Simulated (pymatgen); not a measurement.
# FeO: X-ray and neutron lines compared

FeO (space group P4₂/mmc, No. 131), with a = 3.046 Å and c = 5.464 Å (computed by DFT). The two patterns below are simulations from the same structure, for Cu Kα₁ radiation (1.5406 Å) and neutrons of 2.0775 Å (without magnetic scattering). The axis Q = 4π sin θ/λ doesn’t depend on the wavelength, so lines of the same planes stand at the same place.

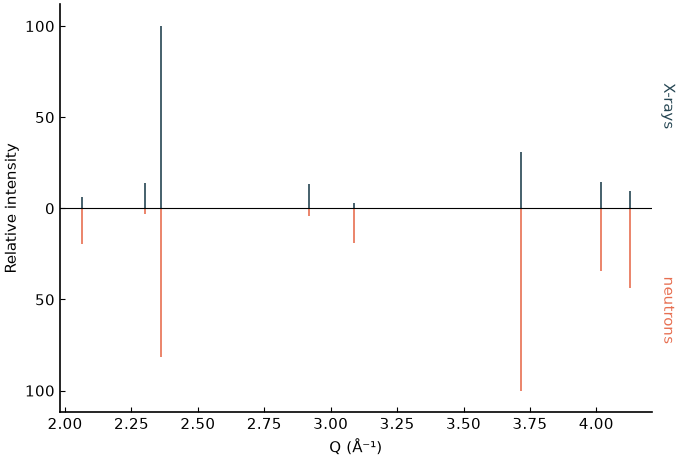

In the range that both cover, (101) (d = 2.660 Å) is the strongest line with X-rays and (112) (d = 1.691 Å) with neutrons. (112) goes from 31 % with X-rays to 100 % with neutrons. X-rays scatter from electrons, so Fe with 26 of them outweighs O with 8, and the atoms' scattering falls off towards high Q. Neutrons scatter from nuclei, without such a fall-off, and with scattering lengths that have nothing to do with the number of electrons: 9.4 fm for Fe and 5.8 fm for O. The X-ray pattern was computed with B factors of 1.4 to 1.7 Å², the neutron pattern with the atoms at rest. Both patterns are scaled to their strongest line in the range shown; lines under about 0.5 % are missing. The structure is taken as given: this run doesn't tell whether it is the form that the compound takes at room conditions.

Run times and hardware (pymatgen, FeO), all on 1 thread of Arm Neoverse V2, shared host:

| run | wall time |
| --- | --- |
| X-ray powder pattern | 1.2 s |
| neutron powder pattern | 1.2 s |
